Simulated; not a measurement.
**ZnSe: geometry relaxation**

The run: geometry relaxation of ZnSe (F-43m, 2 atoms in the cell). Method and program: DFT PBE, scalar-relativistic, plane waves, PAW, no spin polarisation.

The structure derives from a Materials Project entry. Figures and captions count atoms from 1; the log counts them from 0 in places.

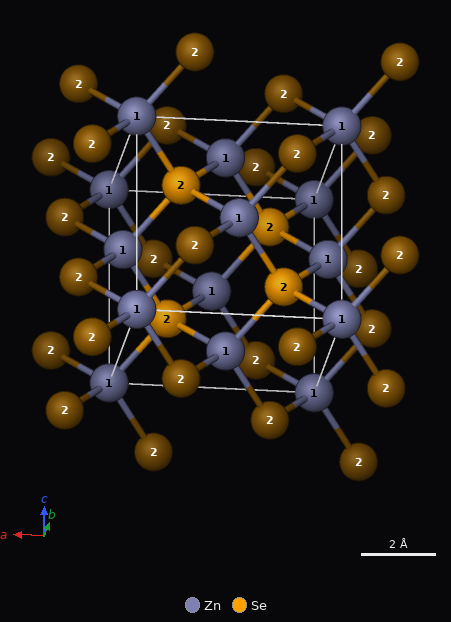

**Figure 1.** The starting structure (ball-and-stick view of the cell 4 times as large as that of the calculation, set on its symmetry axes, seen at an oblique angle; neighbours outside the cell are drawn fainter; atoms are numbered from 1 in the order of the input). Near neighbours in the crystal (not all of them lie inside the picture): Zn has 4 Se at 2.45 Å; Se has 4 Zn at 2.45 Å.

### Summary

| quantity | value |
| --- | --- |
| outcome | converged |
| space group (tolerance 0.01 Å) | F-43m (216) |
| electrons treated | 28 |
| free energy | −8789.5364 eV |
| Fermi energy | 6.901 eV |
| gap on the k-point mesh | 1.15 eV |
| pressure | 0.03 GPa |
| final volume | 47.08 Å³ |
| largest force (length of the vector) at the end | under 0.001 eV/Å |
| final cell | a = 4.053 Å, b = 4.053 Å, c = 4.053 Å, α = 60.00°, β = 60.00°, γ = 60.00° |
| hardware | 4 threads of AMD EPYC (Zen 3), 189 GiB of memory available, shared host |
| wall time | 7.5 s (CPU time 23 s) |
| peak memory | 0.41 GiB |

### Input
```yaml
crystal:
  lattice:
    - [0.0, 2.83244254, 2.83244254]
    - [2.83244254, 0.0, 2.83244254]
    - [2.83244254, 2.83244254, 0.0]
  atoms:
    - { symbol: Zn, position: [0.0, 0.0, 0.0] }
    - { symbol: Se, position: [0.25, 0.25, 0.25] }
basis:
  ecutwfc: 420
kpoints:
  mp_grid: { grid: [8, 8, 8] }
hamiltonian:
  xc: pbe
scf:
  occupations: { method: gaussian, width: 0.02 }
output:
  forces: true
  stress: true
  eigenvalues: true
relax:
  adjacent_minimum: "off"
  f_tol: 0.005
  max_steps: 80
  cell: { stress_tol: 0.05 }
```

Command:
```bash
dft run input.yaml --threads 4 --pin off --max-ram 8192MiB --backend cpu --events-out ev --progress --plain --runs-dir out
```

### What the program printed
```
Engine: dft, x86_64-unknown-linux-gnu
Pseudopotentials: kind: paw
Pseudopotential: Zn, paw, valence charge 12, recommended cutoff 420 eV (normal), Zn.paw
Pseudopotential: Se, paw, valence charge 16, recommended cutoff 420 eV (normal), Se.paw
Functional definition: PBE
  parameter kappa = 0.804
  parameter beta = 0.06672455060314922
  exchange = pbe_x(kappa = kappa, mu = beta*pi^2/3)
  correlation = pbe_c(beta = beta)
Crystal: 2 atoms, lattice volume = 45.448 Å³
Basis set: ecut = 420 eV, 893 PW (Γ), exchange–correlation on 54×54×54 points (8 copies of the dense FFT grid, shifted against one another)
Bands: 18, of which v1, the nominal top of the filled ones, is band 14 counted from 1 (13 counted from 0)
Symmetry: 24 space group operations
Space group: F-43m (ITA 216), of the structure as read, at distance tolerance 3.6e-5 Å
k-points: 29 of 512 (time reversal used)
Non-local potential: Zn, projectors of the file, l = 0: 2, l = 1: 2, l = 2: 3, l = 3: 1
Non-local potential: Se, projectors of the file, l = 0: 2, l = 1: 2, l = 2: 3, l = 3: 1
PAW form: soft (Blöchl's): semilocal exchange-correlation on the pseudo side does not see the compensation charge
PAW one-centre angular grid: Zn, 590 points (default); XC on 64 Gauss nodes
PAW one-centre angular grid: Se, 590 points (default); XC on 64 Gauss nodes
Initial density: superposition of atomic densities (neutral atoms: chi_scale 0, normalization atom), corrected by the library's trained network
Initial wavefunctions: pseudopotential atomic-orbital guess
Functional: x = pbe(κ = 0.804, μ = 0.2195149727645171), c = pbe(β = 0.06672455060314922)
SCF iter   1: F=—  HF=-8789.525558 eV  |F-HF|=—  |Δ(HF+E_count)|=         —  Δρ=7.88e-4  dr2=4.18e-4  ethr=1.77e-3  ⟨swp⟩=5.9  Hψ=2672  notcnv=0
preconditioner: auto → none  [insulator: Δε(μ)=1.286 eV  Ē_g=11.926 eV  σ=0.020 eV  W_gap=1.00  n_scr=14 (ndim 8)  ℏωp=23.4 eV  f_vac=0.121  D(μ)=0.00/eV (n_scr^D=0)  ε∞_Penn≈4.8]
SCF iter   2: F=—  HF=-8789.525355 eV  |F-HF|=—  |Δ(HF+E_count)|=   2.03e-4  Δρ=3.94e-4  dr2=3.71e-5  ethr=1.49e-6  ⟨swp⟩=2.1  Hψ=1253  notcnv=0
SCF iter   3: F=—  HF=-8789.525370 eV  |F-HF|=—  |Δ(HF+E_count)|=   1.48e-5  Δρ=1.69e-4  dr2=7.11e-6  ethr=1.32e-7  ⟨swp⟩=2.0  Hψ=830  notcnv=0
SCF iter   4: F=—  HF=-8789.525371 eV  |F-HF|=—  |Δ(HF+E_count)|=   1.45e-6  Δρ=7.65e-5  dr2=9.92e-7  ethr=2.54e-8  ⟨swp⟩=2.0  Hψ=754  notcnv=0
SCF iter   5: F=—  HF=-8789.525375 eV  |F-HF|=—  |Δ(HF+E_count)|=   3.56e-6  Δρ=1.68e-5  dr2=1.99e-7  ethr=3.54e-9  ⟨swp⟩=2.0  Hψ=928  notcnv=0
SCF iter   6: F=-8789.525375 eV  HF=-8789.525375 eV  |F-HF|=6.37e-9  |Δ(HF+E_count)|=   1.69e-8  Δρ=3.95e-6  dr2=6.04e-9  ethr=3.57e-10  ⟨swp⟩=5.7  Hψ=2433  notcnv=0
SCF 1 converged in 6 iterations: F = -8789.525375 eV  dr2 = 6.04e-9
  greatest PAW one-centre occupation: 1.000 electrons in one spin orbital (limit 2), on the Se atom at site 1 (counted from 0), in its partial waves of l = 2
relax step   1: F+E_penalty+E_count = -8789.52537487 eV  Δ(F+E_penalty+E_count) = +0.000e0 eV  max|allowed force component| = 1.550e-16 eV/Å  Δτ_max = 0.0000 Å  P = +2.199 GPa  Ω = 45.448 Å³  (6 SCF iters, dr2 threshold 1.00e-7 eV, accepted)
Crystal: 2 atoms, lattice volume = 46.654 Å³
Basis set: ecut = 420 eV, 941 PW (Γ), exchange–correlation on 54×54×54 points (8 copies of the dense FFT grid, shifted against one another)
Initial density: handed on by an earlier stage of this run
Initial wavefunctions: those handed on with the density
iter 1 solved again at ethr=1.36e-6 eV; its pass at ethr=3.10e-3 eV (dr2=3.80e-4 eV) is discarded
SCF iter   1: F=—  HF=-8789.535245 eV  |F-HF|=—  |Δ(HF+E_count)|=         —  Δρ=8.24e-4  dr2=3.95e-4  ethr=1.36e-6  ⟨swp⟩=2.1  Hψ=3271  notcnv=0
preconditioner: auto → none  [insulator: Δε(μ)=1.196 eV  Ē_g=11.782 eV  σ=0.020 eV  W_gap=1.00  n_scr=14 (ndim 8)  ℏωp=23.1 eV  f_vac=0.127  D(μ)=0.00/eV (n_scr^D=0)  ε∞_Penn≈4.8]
SCF iter   2: F=—  HF=-8789.535199 eV  |F-HF|=—  |Δ(HF+E_count)|=   4.61e-5  Δρ=5.58e-4  dr2=8.61e-5  ethr=1.36e-6  ⟨swp⟩=2.0  Hψ=803  notcnv=0
SCF iter   3: F=—  HF=-8789.535203 eV  |F-HF|=—  |Δ(HF+E_count)|=   4.44e-6  Δρ=1.97e-4  dr2=2.01e-5  ethr=3.08e-7  ⟨swp⟩=2.0  Hψ=754  notcnv=0
SCF iter   4: F=—  HF=-8789.535198 eV  |F-HF|=—  |Δ(HF+E_count)|=   5.45e-6  Δρ=7.38e-5  dr2=1.32e-6  ethr=7.17e-8  ⟨swp⟩=2.0  Hψ=759  notcnv=0
SCF iter   5: F=-8789.535198 eV  HF=-8789.535198 eV  |F-HF|=1.61e-8  |Δ(HF+E_count)|=   2.18e-7  Δρ=1.07e-5  dr2=6.35e-8  ethr=7.14e-10  ⟨swp⟩=5.8  Hψ=2446  notcnv=0
SCF 2 converged in 5 iterations: F = -8789.535198 eV  dr2 = 6.35e-8
relax step   2: F+E_penalty+E_count = -8789.53519794 eV  Δ(F+E_penalty+E_count) = -9.823e-3 eV  max|allowed force component| = 5.956e-17 eV/Å  Δτ_max = 0.0000 Å  P = +0.555 GPa  Ω = 46.654 Å³  energy of the carried Pulay correction = -4.026e-4 eV  (5 SCF iters, dr2 threshold 2.00e-7 eV, accepted)
Crystal: 2 atoms, lattice volume = 47.077 Å³
iter 1 solved again at ethr=2.00e-7 eV; its pass at ethr=3.10e-3 eV (dr2=5.60e-5 eV) is discarded
SCF iter   1: F=—  HF=-8789.535840 eV  |F-HF|=—  |Δ(HF+E_count)|=         —  Δρ=2.76e-4  dr2=4.63e-5  ethr=2.00e-7  ⟨swp⟩=2.3  Hψ=3170  notcnv=0
preconditioner: auto → none  [insulator: Δε(μ)=1.157 eV  Ē_g=11.746 eV  σ=0.020 eV  W_gap=1.00  n_scr=14 (ndim 8)  ℏωp=23.0 eV  f_vac=0.127  D(μ)=0.00/eV (n_scr^D=0)  ε∞_Penn≈4.8]
SCF iter   2: F=—  HF=-8789.535829 eV  |F-HF|=—  |Δ(HF+E_count)|=   1.10e-5  Δρ=1.96e-4  dr2=1.05e-5  ethr=1.65e-7  ⟨swp⟩=2.0  Hψ=745  notcnv=0
SCF iter   3: F=—  HF=-8789.535830 eV  |F-HF|=—  |Δ(HF+E_count)|=   9.54e-7  Δρ=6.47e-5  dr2=2.28e-6  ethr=3.73e-8  ⟨swp⟩=2.0  Hψ=754  notcnv=0
SCF iter   4: F=-8789.535830 eV  HF=-8789.535830 eV  |F-HF|=3.58e-8  |Δ(HF+E_count)|=   3.65e-7  Δρ=2.46e-5  dr2=1.47e-7  ethr=7.14e-10  ⟨swp⟩=3.4  Hψ=2230  notcnv=0
SCF 3 converged in 4 iterations: F = -8789.535830 eV  dr2 = 1.47e-7
relax step   3: F+E_penalty+E_count = -8789.53582994 eV  Δ(F+E_penalty+E_count) = -6.320e-4 eV  max|allowed force component| = 6.187e-17 eV/Å  Δτ_max = 0.0000 Å  P = +0.034 GPa  Ω = 47.077 Å³  energy of the carried Pulay correction = -5.410e-4 eV  (4 SCF iters, dr2 threshold 2.00e-7 eV, accepted)
Basis set: ecut = 420 eV, 941 PW (Γ), exchange–correlation on 60×60×60 points (8 copies of the dense FFT grid, shifted against one another)
Initial wavefunctions: pseudopotential atomic-orbital guess (no wavefunctions were taken with the density)
iter 1 solved again at ethr=1.16e-7 eV; its pass at ethr=3.10e-3 eV (dr2=3.25e-5 eV) is discarded
SCF iter   1: F=—  HF=-8789.528137 eV  |F-HF|=—  |Δ(HF+E_count)|=         —  Δρ=7.56e-4  dr2=1.11e-5  ethr=1.16e-7  ⟨swp⟩=2.8  Hψ=3822  notcnv=0
preconditioner: auto → none  [insulator: Δε(μ)=1.160 eV  Ē_g=11.755 eV  σ=0.020 eV  W_gap=1.00  n_scr=14 (ndim 8)  ℏωp=23.0 eV  f_vac=0.127  D(μ)=0.00/eV (n_scr^D=0)  ε∞_Penn≈4.8]
SCF iter   2: F=—  HF=-8789.534253 eV  |F-HF|=—  |Δ(HF+E_count)|=   6.12e-3  Δρ=3.77e-4  dr2=2.48e-6  ethr=3.95e-8  ⟨swp⟩=2.0  Hψ=877  notcnv=0
SCF iter   3: F=—  HF=-8789.535967 eV  |F-HF|=—  |Δ(HF+E_count)|=   1.71e-3  Δρ=1.65e-4  dr2=5.70e-7  ethr=8.87e-9  ⟨swp⟩=2.0  Hψ=807  notcnv=0
SCF iter   4: F=—  HF=-8789.536354 eV  |F-HF|=—  |Δ(HF+E_count)|=   3.87e-4  Δρ=2.27e-5  dr2=4.94e-8  ethr=2.03e-9  ⟨swp⟩=2.0  Hψ=782  notcnv=0
SCF iter   5: F=—  HF=-8789.536360 eV  |F-HF|=—  |Δ(HF+E_count)|=   6.39e-6  Δρ=7.17e-6  dr2=1.55e-8  ethr=1.76e-10  ⟨swp⟩=2.2  Hψ=891  notcnv=0
SCF iter   6: F=—  HF=-8789.536360 eV  |F-HF|=—  |Δ(HF+E_count)|=   2.36e-8  Δρ=2.02e-6  dr2=7.80e-10  ethr=5.53e-11  ⟨swp⟩=2.0  Hψ=754  notcnv=0
SCF iter   7: F=—  HF=-8789.536360 eV  |F-HF|=—  |Δ(HF+E_count)|=   2.93e-8  Δρ=3.35e-7  dr2=3.33e-11  ethr=2.78e-12  ⟨swp⟩=2.0  Hψ=778  notcnv=0
SCF iter   8: F=-8789.536360 eV  HF=-8789.536360 eV  |F-HF|=1.09e-11  |Δ(HF+E_count)|=   1.01e-9  Δρ=9.38e-8  dr2=8.12e-12  ethr=1.00e-12  ⟨swp⟩=5.2  Hψ=2211  notcnv=0
SCF 4 converged in 8 iterations: F = -8789.536360 eV  dr2 = 8.12e-12
relax step   4: F+E_penalty+E_count = -8789.53636023 eV  Δ(F+E_penalty+E_count) = -5.303e-4 eV  max|allowed force component| = 4.626e-17 eV/Å  Δτ_max = 0.0000 Å  P = +0.032 GPa  Ω = 47.077 Å³  stress off target by 3.23e-2 GPa  SCF on the basis re-selected at this cell (its energy is not comparable with the rows above)  (8 SCF iters)
```

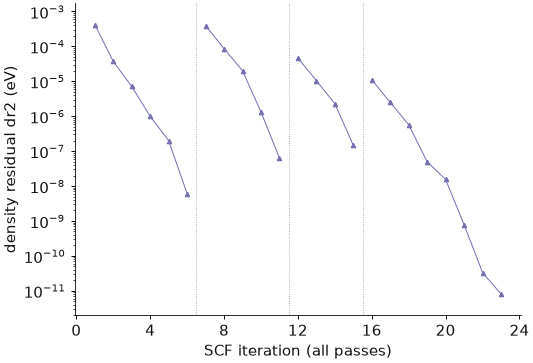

**Figure 2.** Convergence of the self-consistent field: density residual dr2 against the SCF iteration. The dotted lines part the SCF passes of the relaxation: geometry steps, rejected trials and re-solves on a re-selected basis. The passes take 6, 5, 4 and 8 iterations.

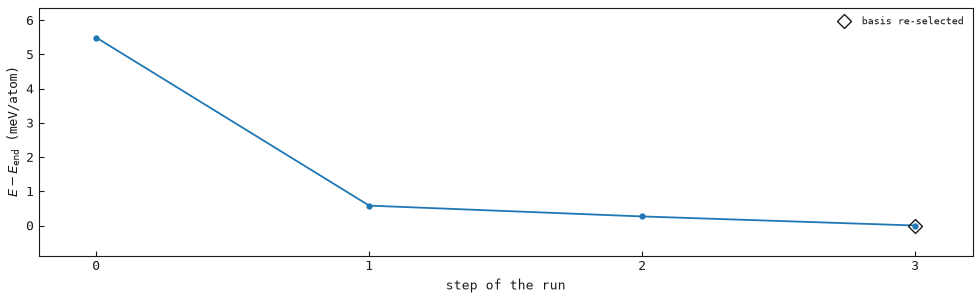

**Figure 3.** Progress of the relaxation, step by step (the first geometry is step 0 here and step 1 in the log).

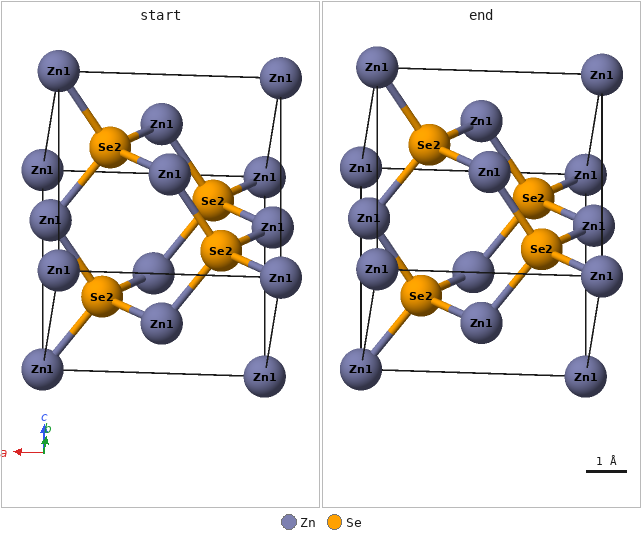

**Figure 4.** Before (left) and after (right) the relaxation, at one scale (ball-and-stick view of the cell 4 times as large as that of the calculation, set on its symmetry axes, seen at an oblique angle). No atom moves by more than 0.005 Å relative to the cell. The drawn cell changes as follows: a = b = c 5.665 → 5.732 Å (+1.2 %); the volume changes by +3.6 %. Among the contacts that change: Zn1–Se2 2.453 → 2.482 Å. The space group stays F-43m (No. 216). After 2 geometry steps the energy has fallen by 5.2 meV per atom. All forces vanish by symmetry, so only the cell relaxes. The pressure goes from 2.20 to 0.03 GPa. A last SCF at the same geometry on a re-selected plane-wave basis shifts the energy by −0.3 meV per atom. (Atoms are counted from 1 in the order of the input.)

```
basis re-selected at this cell: Δ(F+E_penalty+E_count) = -5.303e-4 eV, ΔP = -0.001 GPa vs the last step (what re-selecting the basis moved, of the pressure what is left beyond the Pulay correction that the steps carried, after the strain that the cell walked since its last selection, with what the two solves' SCF thresholds leave and, on support functions, any second-order correction that the steps lacked; it is no measure of the basis error at this ecutwfc). The dense FFT grid was sized anew with the basis: this SCF ran on 30×30×30 points, the steps before it on 27×27×27, so part of this shift can come from that change (see relax.cell in the input reference). This SCF's stress stands 3.23e-2 GPa from its target on what of the cell is left free (relax.cell.stress_tol is 5.00e-2 GPa) and its largest allowed force component is 4.63e-17 eV/Å (relax.f_tol is 5.00e-3 eV/Å): within both
SCF converged after 8 iterations
Free energy (F): -8789.536360 eV
Harris-Foulkes:  -8789.536360 eV  (|F-HF|=1.09e-11)
Internal energy: -8789.536360 eV  (E = F + TS)
E sigma→0 (E₀):  -8789.536360 eV
Fermi energy:    6.901388 eV
--- Per-component energies (eV) ---
  E_band       = -391.591454
  E_kinetic    = 249.347900
  E_local      = -4441.493243  (includes V_loc(G=0)·N_el)
  E_nonlocal   = 18.688271
  E_hartree    = 2055.207280
  E_xc         = -241.035453
  E_vxc        = -149.663510  (∫ρ·V_xc dr)
  E_paw        = -3739.765443  (= ΣΔE_a)
  E_vpaw       = -178.884661  (= ΣTr[D̂ρ^β])
  E_aug_tail   = -0.000935  (compensation charges beyond the density's cutoff)
  E_ewald      = -2690.484737
  E_smearing   = -0.000000  (= −TS)
  E_closure    = -0.000000  (closes the sum)
  Σ components = -8789.536360   (vs F -8789.536360, Δ=0.00e0)
--- Forces (eV/Å), atoms counted from 1 ---
  atom   1  Zn     0.00000000    -0.00000000    -0.00000000
  atom   2  Se    -0.00000000     0.00000000     0.00000000
  max |Σ_I F_I| component: 3.70e-17 eV/Å
--- Stress (GPa, compression-positive) ---
        0.032327      -0.000000       0.000000
       -0.000000       0.032327       0.000000
        0.000000      -0.000000       0.032327
  P = ⅓ Tr σ = 0.0323 GPa (0.323 kbar)
--- Band table (eV; the first three rows and the last of 29) ---
  k-point 0: bands = ["-40.4589", "-40.4589", "-40.4589", "-40.4550", "-40.4550", "-6.7271", "-0.0995", "-0.0995", "-0.0995", "0.2415", "0.2415", "6.3239", "6.3239", "6.3239", "7.4785", "12.1430", "12.1430", "12.1430"]
  k-point 1: bands = ["-40.4589", "-40.4588", "-40.4588", "-40.4550", "-40.4550", "-6.6329", "-0.0907", "-0.0848", "-0.0848", "0.2403", "0.2403", "5.0283", "6.1814", "6.1814", "8.4732", "12.0592", "12.3854", "12.3854"]
  k-point 2: bands = ["-40.4588", "-40.4588", "-40.4588", "-40.4550", "-40.4550", "-6.3893", "-0.0526", "-0.0526", "-0.0324", "0.2417", "0.2417", "3.3646", "5.8752", "5.8752", "8.9829", "12.7531", "12.7531", "12.7942"]
  k-point 28: bands = ["-40.4588", "-40.4588", "-40.4586", "-40.4550", "-40.4549", "-5.7421", "0.0155", "0.0905", "0.2138", "0.2155", "0.5153", "1.8032", "3.6996", "3.8172", "11.7196", "11.8073", "13.2178", "14.0402"]
--- Relaxed structure (3 steps of the walk, 3 accepted, 1 SCFs on fresh bases) ---
  F+E_penalty+E_count = -8789.53636023 eV   max|allowed force component| = 4.626e-17 eV/Å   (the final SCF, on the basis selected at the relaxed cell)
  cell:  # Å, volume = 47.0765 Å³
    - [1.8343339318424123e-33, 2.8658805341034155, 2.8658805341034155]
    - [2.8658805341034155, 4.127251346645427e-33, 2.8658805341034155]
    - [2.8658805341034155, 2.8658805341034155, 6.063492719145751e-33]
  atoms:
    - { symbol: Zn, position: [-4.391368009005011e-34, 5.071321765238046e-34, 6.771206155820631e-34] }
    - { symbol: Se, position: [0.25, 0.25, 0.25] }
```

### Trajectory as extended XYZ (Å, eV, eV/Å), 4 frames, from step=1 to step=4
```
2
Lattice="0.0000 2.8324 2.8324 2.8324 0.0000 2.8324 2.8324 2.8324 0.0000" Properties=species:S:1:pos:R:3:forces:R:3 step=1 energy=-8789.52537 pressure_GPa=2.20
Zn    0.0000    0.0000    0.0000    0.0000   0.0000   0.0000
Se    1.4162    1.4162    1.4162    0.0000   0.0000   0.0000
2
Lattice="0.0000 2.8573 2.8573 2.8573 0.0000 2.8573 2.8573 2.8573 0.0000" Properties=species:S:1:pos:R:3:forces:R:3 step=2 energy=-8789.53520 pressure_GPa=0.56
Zn    0.0000    0.0000    0.0000    0.0000   0.0000   0.0000
Se    1.4286    1.4286    1.4286    0.0000   0.0000   0.0000
2
Lattice="0.0000 2.8659 2.8659 2.8659 0.0000 2.8659 2.8659 2.8659 0.0000" Properties=species:S:1:pos:R:3:forces:R:3 step=3 energy=-8789.53583 pressure_GPa=0.03
Zn    0.0000    0.0000    0.0000    0.0000   0.0000   0.0000
Se    1.4329    1.4329    1.4329    0.0000   0.0000   0.0000
2
Lattice="0.0000 2.8659 2.8659 2.8659 0.0000 2.8659 2.8659 2.8659 0.0000" Properties=species:S:1:pos:R:3:forces:R:3 step=4 energy=-8789.53636 pressure_GPa=0.03
Zn    0.0000    0.0000    0.0000    0.0000   0.0000   0.0000
Se    1.4329    1.4329    1.4329    0.0000   0.0000   0.0000
```
